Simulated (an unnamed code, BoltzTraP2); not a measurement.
## What limits the mobility in GaN: linear response at Γ

unnamed code; DFT PBEsol, scalar-relativistic, plane waves, PAW.

The response to fields and displacements at Γ gives ε∞, the Born charges and the optical modes.

Contents of input.yaml:

```yaml
crystal:
  lattice:
    - [0.0, 2.253501, 2.253501]
    - [2.253501, 0.0, 2.253501]
    - [2.253501, 2.253501, 0.0]
  atoms:
    - { symbol: Ga, position: [0.0, 0.0, 0.0] }
    - { symbol: "N", position: [0.25, 0.25, 0.25] }
kpoints:
  mp_grid: { grid: [10, 10, 10] }
hamiltonian:
  xc: pbesol
scf:
  occupations: { method: fixed }
output:
  eigenvalues: true
phonons:
  method: dfpt
  dielectric: true
  rigid_motions: translations
```

The run is started by

```
$ dft run input.yaml --threads 4 --pin off --max-ram 9216MiB --backend cpu --events-out ev --progress --plain --runs-dir out
```

Q: Predict the Born charge.

Neutrality makes the Born charges add up to zero. The most electronegative element, N, alone carries negative charge.

This step gave:

- Γ frequencies: 0, 0, 0, 532, 532, 532 cm⁻¹ (negative: imaginary), no LO-TO term

ε∞:

```
6.05 0.00 0.00
0.00 6.05 0.00
0.00 0.00 6.05
```

ε₀ (ions relaxed, fixed cell):

```
10.66  0.00  0.00
 0.00 10.66  0.00
 0.00  0.00 10.66
```

Born charge (rows field, columns displacement) (e), principal values of the symmetric part by kind of site:

```
atom  atoms with these values    low  middle   high   mean
 Ga1                        1   2.66    2.66   2.66   2.66
  N2                        1  -2.66   -2.66  -2.66  -2.66
```

In full for N2:

```
-2.66  0.00  0.00
 0.00 -2.66  0.00
 0.00  0.00 -2.66
```

Transverse modes. Lines of the infrared spectrum (strongest = 100):

```
position (cm⁻¹)  label  IR intensity ((D/A)^2/amu), degenerate modes summed, relative
            532     T2                                                            100
```

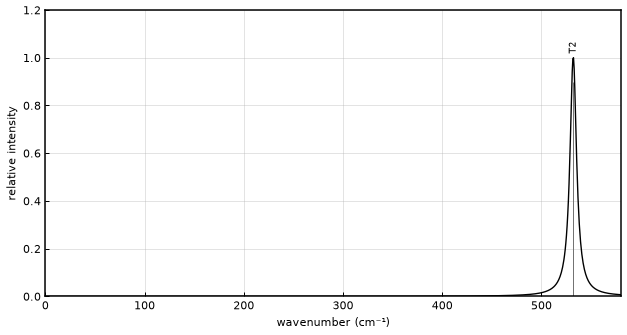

The infrared spectrum, broadened with Lorentzians of width 8 cm⁻¹; bars mark the lines.

No LO-TO term; unit eigenvectors of the mass-weighted matrix. Modes at Γ, with each element's share of the kinetic energy:

```
mode  frequency (cm⁻¹)  symmetry  Ga %  N %
   1               0.0        T2    83   17
   2               0.0        T2    83   17
   3               0.0        T2    83   17
   4             532.0        T2    17   83
   5             532.0        T2    17   83
   6             532.0        T2    17   83
```

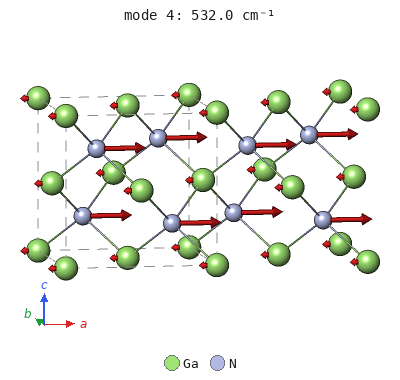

Displacement patterns of mode 4 at Γ; arrows are exaggerated. Bonds to atoms that aren't drawn are left out. 2×1×1 conventional cells are drawn. Some periodic images of atoms are drawn too.

Cost of the run (unnamed code, DFPT phonons, PBEsol, GaN, 2 atoms, k-mesh 10×10×10, cutoff 420 eV): 13 s of wall time on 4 threads of Intel Xeon Platinum 8488C (Sapphire Rapids), shared host.

[Launcher and loader lines and one remark on files are left out of these logs.]

[Logs are printed without paths, hosts, clocks, repeated set-up lines and the standing remarks that a program may print on its own settings, such as how far it seeks lower states.]

[Hosts, paths, dates, database ids (printed as entryN), source tags and the programs' standing remarks are cut or masked in the printed files.]
